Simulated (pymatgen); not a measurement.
# One pattern, four candidates

The powder pattern below belongs to one of these crystals of the rock salt type: KBr (a = 6.60 Å), NiO (a = 4.18 Å), LiCl (a = 5.13 Å) or KCl (a = 6.29 Å). It was simulated for Mo Kα radiation (0.7107 Å). Which one?

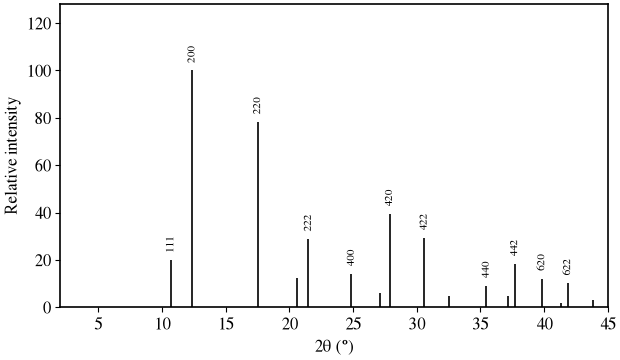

**Answer.** (420) stands at 2θ = 27.87°, so d = 0.7107 / (2 sin 13.935°) = 1.476 Å and a = d√20 = 6.60 Å. That is KBr.

Run time: 6.2 s on 1 thread of Arm Neoverse N1, shared host (pymatgen, X-ray powder pattern, KBr).
